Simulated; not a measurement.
# Charge state +1 of Fe_Mg in MgO (Fm-3m), part 2 of 2

Wanted: the geometry of Fe_Mg at charge +1 in MgO (Fm-3m), and the states that it brings. We take a cell of 54 host atoms with 1 Mg taken out and 1 Fe put in.

Plane-wave PAW DFT, r2SCAN; relaxation and single points of a defect supercell at fixed charge in a uniform background.

So far: Set-up; Relaxation, r2SCAN.

In doubt: on Fe and Co compounds r2SCAN can change the orbital order between nearby geometries, unless the shell is half filled (steps 2, 3), which bears on forces and vibrations.

### 2. Relaxation, r2SCAN (continued)

Level of this step: plane-wave PAW DFT, r2SCAN; relaxation of all atoms of a defect supercell at fixed charge in a uniform background; PAW set soft_1.

Relaxation path:

| step | energy less that of the first step (eV) | largest force component (eV/Å) |
| --- | --- | --- |
| 1 | 0.0000 | 2.0095 |
| 2 | -0.9951 | 0.9115 |
| 3 | -1.3888 | 0.0611 |
| 4 | -1.3930 | 0.0243 |
| 5 | -1.3932 | 0.0097 |

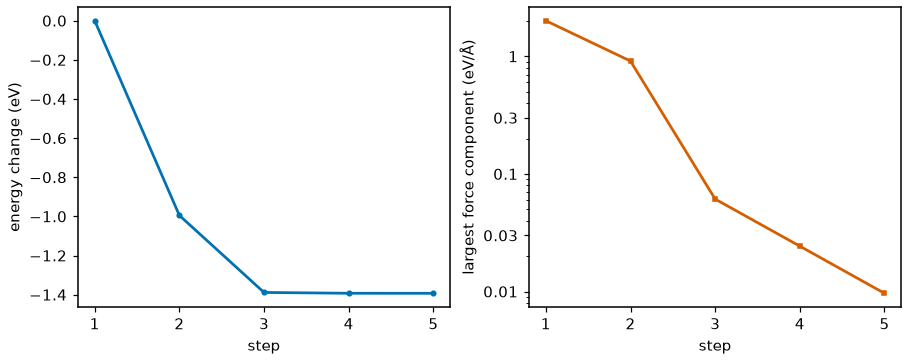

Energy and largest force along the relaxation.

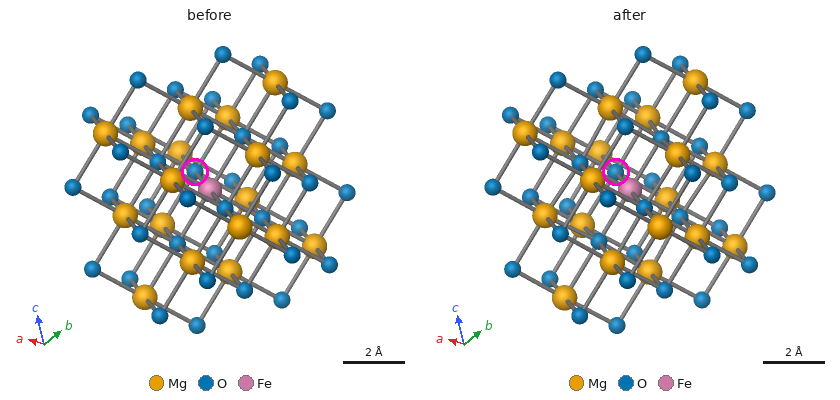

Before and after: the atoms that start within 5 Å of the centre. O28, which moves most, is ringed if it is among them.

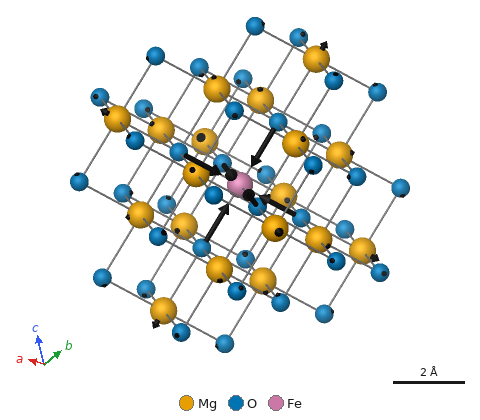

Displacements in the relaxation from the typed sites near the centre, exaggerated, the mean shift taken out; the longest in the cell stands for 0.09 Å.

The atoms that moved most (Å, from the sites as typed, ahead of the random displacement, the mean shift of all atoms taken out):

| atom | dx | dy | dz | length |
| --- | --- | --- | --- | --- |
| O28 | 0.000 | 0.003 | 0.092 | 0.092 |
| O50 | 0.000 | -0.004 | -0.092 | 0.092 |
| O34 | -0.092 | -0.001 | -0.001 | 0.092 |
| O44 | 0.092 | 0.000 | 0.001 | 0.092 |
| O46 | 0.000 | -0.091 | -0.004 | 0.091 |
| O32 | 0.000 | 0.091 | 0.004 | 0.091 |
| Mg29 | -0.001 | 0.000 | -0.021 | 0.021 |
| Mg23 | 0.020 | 0.001 | 0.000 | 0.020 |

The largest force component ends at 0.0097 eV/Å, within the tolerance of 0.02 eV/Å. The energy fell by 1.39 eV, counted from the randomly displaced start.

Neighbours of Fe51 at the end:

| atom | distance (Å) |
| --- | --- |
| O50 | 2.011 |
| O28 | 2.012 |
| O34 | 2.012 |
| O44 | 2.012 |
| O46 | 2.013 |
| O32 | 2.013 |
| Mg53 | 2.983 |
| Mg37 | 2.983 |
| Mg39 | 2.983 |
| Mg47 | 2.984 |
| Mg45 | 2.984 |
| Mg33 | 2.984 |
| Mg13 | 2.984 |
| Mg15 | 2.984 |
| Mg49 | 2.984 |
| Mg9 | 2.984 |

### 3. Single point on the relaxed structure

Defect states can disperse in a cell of this size, so the energy is taken again at a 2×2×2 shifted mesh, on the relaxed structure. This run also reports how far each state near the gap is spread, and the spin density at the nuclei.

The sampling is now a 2×2×2 shifted mesh.

qp1_M1.point/input.yaml reads:

```yaml
crystal:
  checkpoint: "../qp1_M1.relax.run"
  host: checkpoint
total_charge: 1
basis:
  ecutwfc: 500
  xc_grid: 2
hamiltonian:
  xc: r2scan
  pseudopotentials: { kind: paw, paw: { folder: soft_1 } }
kpoints:
  mp_grid: { grid: [2, 2, 2], shift: [0.5, 0.5, 0.5] }
magnetization:
  spin_polarized: true
  initial_magnetization: 1
  spin_locking: { lock_magnetization: hard }
scf:
  occupations: { method: fermi_dirac, width: 0.01 }
  max_iter: 100
output:
  forces: true
  eigenvalues: true
  charged_corrections:
    epsilon: 3.24
    static_epsilon: 10.37
    defect_position: [0.666667, 0.666667, 0.333333]
  eigenstates: { localisation: true }
  populations: true
  efg: {}
checkpoint:
  read: "../qp1_M1.relax.run"
  write: "../qp1_M1.point.run"
  compress: false
  write_wavefunctions: false
  write_every: 100000
```

Started as:

```
dft run input.yaml --threads 8 --pin off --max-ram 15073MiB --backend cpu --events-out ev --progress --plain --runs-dir out
```

Numbers of over 12 decimals in the logs are rounded to 6 here.

Log:

```text
[...]
crystal.checkpoint: the structure is that of <dir>, a `relax` run, at its step 5: its result, under r2scan at a charge of 1 e; 54 atoms read, 1 with a starting moment; crystal.structure_sha256 for this input is
[...]
Crystal: 54 atoms, lattice volume = 502.776 Å³
Basis set: ecut = 500 eV, 12675 PW (Γ), exchange–correlation on 144×144×144 points (8 copies of the dense FFT grid, shifted against one another)
Bands: 273, of which v1, the nominal top of the filled ones, is band 219 counted from 1 (218 counted from 0)
Symmetry: 1 space group operations
[...]
k-points: 4 of 8 (time reversal used)
[...]
Stability of the state it starts from, as read at its close in the collinear treatment: not read, because the mixer in use, unlike msr1, does not test its closes by its own steps (another_mixer); its run was given moments
Starting moments: Σ|m| = 1 μB on 1 of 54 sites; this step starts from the density that it was given
[...]
SCF iter  19: F=-70020.242492 eV  HF=-70020.242491 eV  |F-HF|=1.37e-7  |Δ(HF+E_count)|=   4.69e-7  Δρ=1.93e-6 (↑1.26e-6 ↓1.93e-6)  dr2=7.40e-9  dr2_τ=2.28e-10  dr2_m=3.08e-9  M=1.000 μB ∫|m|=1.453 μB  ethr=1.86e-12  ⟨swp⟩=5.0  Hψ=7031  notcnv=0
SCF 1 converged in 19 iterations: F = -70020.242492 eV  dr2 = 7.40e-9
[...]
this state was not tested for a lower state beside it, because the mixer in use, unlike msr1, does not test its closes by its own steps (another_mixer; see scf.mixing.algorithm and scf.lower_state_search)
SCF converged after 19 iterations
Magnetization: 1.0000 μB (219.0000 up, 218.0000 down)
Absolute magnetization: 1.6620 μB (∫|ρ↑−ρ↓|, with the PAW one-centre terms)
[...]
Per-site moments (μB) at R_I (Å): [(-0.000271042, 0.859360), (0.000228033, 0.866301), (4.2022232881736875e-6, 0.868262), [... 51 left out ...]
Free energy (F): -70020.242492 eV
[...]
Internal energy: -70020.242492 eV  (E = F + TS)
E sigma→0 (E₀):  -70020.242492 eV
Fermi energy:    9.935569 (↑ 9.836313, ↓ 9.935569) eV
[...]
--- Forces (eV/Å), atoms counted from 1 ---
  atom   1  Mg    -0.00853604    -0.00534529    -0.01303640
  atom   2  O      0.00369071     0.00493020    -0.00084780
  [... 25 atoms left out ...]
  atom  28  O     -0.02017502    -0.02705679    -0.03750313
  [... 3 atoms left out ...]
  atom  32  O     -0.02152364    -0.02835211    -0.02784680
  [... 1 atom left out ...]
  atom  34  O      0.03538185     0.02395995     0.02554617
  atom  35  Mg     0.00779160    -0.00416042    -0.00715183
  [... 8 atoms left out ...]
  atom  44  O     -0.03392867    -0.02446481    -0.02510297
  [... 1 atom left out ...]
  atom  46  O      0.02002557     0.03207850     0.02851515
  atom  47  Mg    -0.00296393     0.01117345    -0.00893354
  [... 2 atoms left out ...]
  atom  50  O      0.02081558     0.02721477     0.03854293
  atom  51  Fe    -0.00251366    -0.00340335    -0.00222238
  [... 1 atom left out ...]
  atom  53  Mg     0.00158534     0.00064763     0.00333627
  [... 1 atom left out ...]
  max |Σ_I F_I| component: 3.01e-2 eV/Å
--- PAW observables at the nuclei: V_zz in 10²¹ V/m², potentials from the cell's mean, atoms counted from 1 ---
  [... 54 lines on atoms farther from the defect left out ...]
  atom  28  O  V_zz =    +5.821189   η = 0.1458   by run symmetry: allowed
            electrostatic potential = -623.865257 V   contact ρ = 2153.991392 e/Å³   contact ρ_s (e/Å³): all electrons -0.039091, valence -0.040762
  [... 6 lines on atoms farther from the defect left out ...]
  atom  32  O  V_zz =    +5.808822   η = 0.1441   by run symmetry: allowed
[...]
atom  34  O  V_zz =    +5.816574   η = 0.1470   by run symmetry: allowed
[...]
atom  35  Mg V_zz =    +0.290730   η = 0.9469   by run symmetry: allowed
[...]
atom  44  O  V_zz =    +5.814804   η = 0.1478   by run symmetry: allowed
[...]
atom  46  O  V_zz =    +5.815156   η = 0.1454   by run symmetry: allowed
[...]
atom  47  Mg V_zz =    +0.280729   η = 0.8312   by run symmetry: allowed
[...]
atom  50  O  V_zz =    +5.820456   η = 0.1468   by run symmetry: allowed
[...]
atom  51  Fe V_zz =    +9.149888   η = 0.0067   by run symmetry: allowed
[...]
atom  53  Mg V_zz =    +0.293275   η = 0.9625   by run symmetry: allowed
[...]
--- Charged-cell corrections in eV (Makov–Payne, q = +1.000 e, ε = 3.240 of the electrons, 10.370 with the ions) ---
[...]
E_corr1          = +0.807157  (monopole, q²α_M/2εL)
  F Makov-Payne    = n/a  (the rows are of the electrons' constant alone; dft place-levels tells what screens the charge)
[...]
--- Band table (eV; the first three rows and the last of 8) ---
[...]
[... further k-points left out ...]
--- Löwdin populations: 54 sites ---
  site symbol       q [e]    m [muB]
     0     Mg      8.4331    -0.0003
     1      O      7.4172     0.0002
  [... 25 atoms left out ...]
    27      O      7.2670    -0.0023
  [... 3 atoms left out ...]
    31      O      7.2676    -0.0025
  [... 1 atom left out ...]
    33      O      7.2671    -0.0023
    34     Mg      8.4316     0.0006
  [... 8 atoms left out ...]
    43      O      7.2672    -0.0023
  [... 1 atom left out ...]
    45      O      7.2674    -0.0025
    46     Mg      8.4312     0.0004
  [... 2 atoms left out ...]
    49      O      7.2670    -0.0022
    50     Fe     14.7622     1.0086
  [... 1 atom left out ...]
    52     Mg      8.4314     0.0004
  [... 1 atom left out ...]
  spilling = 0.008223 (of n_electrons = 437.000000)
```

It took 4.3 min on 8 threads of Arm Neoverse N1, shared host; peak memory 6.4 GiB.

Under r2SCAN at a 2×2×2 shifted mesh the largest force component on this structure is 0.04 eV/Å.

States next to the filling edge at the first k-point, on the run's own zero (eigenstates.tsv). The participation number counts the atoms that a state is spread over, of 54; bands count from 0.

| spin | band | energy (eV) | occupation | participation | largest share on | share |
| --- | --- | --- | --- | --- | --- | --- |
| down | 212 | 7.473 | 1.00 | 25.6 | O52 | 0.06 |
| down | 213 | 7.481 | 1.00 | 26.4 | O24 | 0.06 |
| down | 214 | 7.771 | 1.00 | 28.1 | O14 | 0.05 |
| down | 215 | 7.776 | 1.00 | 28.3 | O24 | 0.05 |
| down | 216 | 9.041 | 1.00 | 1.8 | Fe51 | 0.75 |
| down | 217 | 9.067 | 1.00 | 1.8 | Fe51 | 0.74 |
| down | 218 | 10.789 | 0.00 | 1.4 | Fe51 | 0.85 |
| down | 219 | 11.658 | 0.00 | 1.9 | Fe51 | 0.72 |
| down | 220 | 11.667 | 0.00 | 1.9 | Fe51 | 0.72 |
| down | 221 | 13.950 | 0.00 | 53.8 | O28 | 0.02 |
| down | 222 | 15.884 | 0.00 | 53.3 | O12 | 0.02 |
| up | 213 | 7.473 | 1.00 | 25.7 | O52 | 0.06 |
| up | 214 | 7.660 | 1.00 | 9.6 | Fe51 | 0.27 |
| up | 215 | 7.773 | 1.00 | 28.4 | O14 | 0.04 |
| up | 216 | 7.781 | 1.00 | 29.2 | O36 | 0.05 |
| up | 217 | 8.472 | 1.00 | 2.0 | Fe51 | 0.71 |
| up | 218 | 8.494 | 1.00 | 2.1 | Fe51 | 0.69 |
| up | 219 | 11.230 | 0.00 | 2.1 | Fe51 | 0.68 |
| up | 220 | 11.235 | 0.00 | 2.1 | Fe51 | 0.68 |
| up | 221 | 13.940 | 0.00 | 53.8 | O32 | 0.02 |
| up | 222 | 15.877 | 0.00 | 53.3 | O2 | 0.02 |
| up | 223 | 16.602 | 0.00 | 50.4 | O34 | 0.03 |

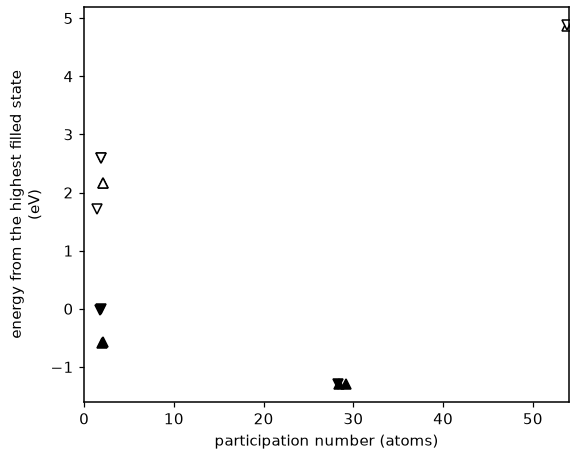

States next to the filling edge at the first k-point: energy against spread. Filled marks are occupied, open marks empty; triangles up and down are the spins.

Under r2SCAN at the first k-point of a 2×2×2 shifted mesh, the highest filled state is spin down, spread over 2 of 54 atoms, and the lowest empty one, 1.72 eV above it, is spin down, spread over 1 of 54 atoms.

Löwdin populations of the atoms near the centre, and their excess over far atoms of the same element, which can also hold differences between inequivalent host sites (the log counts sites from 0):

| atom | distance from the centre (Å) | electrons | excess |
| --- | --- | --- | --- |
| Fe51 | 0.01 | 14.762 | - |
| O34 | 2.01 | 7.267 | -0.151 |
| O28 | 2.01 | 7.267 | -0.151 |
| O46 | 2.01 | 7.267 | -0.151 |
| O50 | 2.02 | 7.267 | -0.151 |
| O44 | 2.02 | 7.267 | -0.151 |
| O32 | 2.02 | 7.268 | -0.150 |
| Mg53 | 2.98 | 8.431 | -0.002 |

The largest moments in the atoms' spheres: Fe51 0.91, O32 0.00, O46 0.00, O28 0.00, O50 0.00, O44 0.00 μB.

Isotropic hyperfine couplings from the contact spin densities (Fermi contact term with core polarisation, no dipolar part), the largest:

| atom | isotope | distance from the centre (Å) | contact spin density (e/Å³) | A (MHz) |
| --- | --- | --- | --- | --- |
| Fe51 | 57Fe | 0.01 | -0.684 | -14.7 |
| O32 | 17O | 2.02 | -0.0393 | 3.5 |
| O46 | 17O | 2.01 | -0.0393 | 3.5 |
| O28 | 17O | 2.01 | -0.0391 | 3.5 |
| O50 | 17O | 2.02 | -0.0390 | 3.5 |
| O44 | 17O | 2.02 | -0.0384 | 3.4 |
| O34 | 17O | 2.01 | -0.0383 | 3.4 |
| O8 | 17O | 3.64 | 0.00789 | -0.7 |
| O16 | 17O | 3.63 | 0.00789 | -0.7 |
| Mg37 | 25Mg | 2.99 | 0.0140 | -0.6 |

From the caveats of place-levels on the r2SCAN run of this state at a 2×2×2 shifted mesh, each cut to its opening words:

- charge +1 (1 μB): its alignment with the host at atomic sites is doubtful: the cell is too small to show whether the defect's potential has decayed: take a larger one
- charge +1 (1 μB): flagged: stability check not made

### 4. Results

| Property | Result |
| --- | --- |
| charge | +1 |
| total moment | 1.00 μB, locked in the input |
| energy over the lowest state of this charge, uncorrected | 0.92 eV |
| energy gained in the first finished relaxation of this state as set up | 1.39 eV, from the randomly displaced start |
| largest displacement from the ideal sites | 0.09 Å |
| neighbours of Fe51 | O 2.01, O 2.01, O 2.01, O 2.01, O 2.01, O 2.01 Å |
| correction by place-levels, image charge and alignment (r2SCAN) | 0.40 eV |
| move of Fe51 off its site | 0.00 Å |
| highest filled state at the first k-point | spin down, spread over 2 of 54 atoms |
| lowest empty state at the first k-point | 1.72 eV above it, spin down, spread over 1 of 54 atoms |
| largest moment in an atom's sphere | 0.91 μB on Fe51 |
| largest contact hyperfine coupling | -14.7 MHz (57Fe, Fe51) |

In words: At charge +1 the cell relaxes by 1.39 eV from its start (a figure that depends in part on that start) in its first finished relaxation; after the last one (r2SCAN) atoms stand up to 0.09 Å from the ideal sites; at the first k-point the highest filled state is spread over 2 of 54 atoms and the lowest empty one lies 1.72 eV above it. place-levels (r2SCAN) holds charge +1 at 5 μB (lowest), 1 μB (0.88 eV over the lowest) and 3 μB (0.92 eV over the lowest), and puts (+2/+1) at -0.04 eV and (+1/0) at 2.52 eV above the valence top, with a gap of 5.68 eV. Another run of this charge, with another spin or start, lies 0.92 eV lower under r2SCAN at a 2×2×2 shifted mesh, so this is not the ground state. The energy fell by 1.393 eV from the randomly displaced start; against the sites as typed, O28 ends farthest off, by 0.09 Å, once the mean shift is taken out. Limits: the images are only 8.9 Å apart; r2SCAN makes the gap too small and tends to spread out bound carriers.

[Logs are printed without paths, hosts, clocks, repeated set-up lines and the standing remarks that a program may print on its own settings, such as how far it seeks lower states.]

[Hosts, paths, dates, database ids (printed as entryN), source tags and the programs' standing remarks are cut or masked in the printed files.]

[A defect's name tells the site on which it was built; relaxed atoms can leave that site.]

[For some hosts the program warned that the k-mesh of the response run may be too coarse for force constants and the static dielectric constant; such warnings are not shown here.]
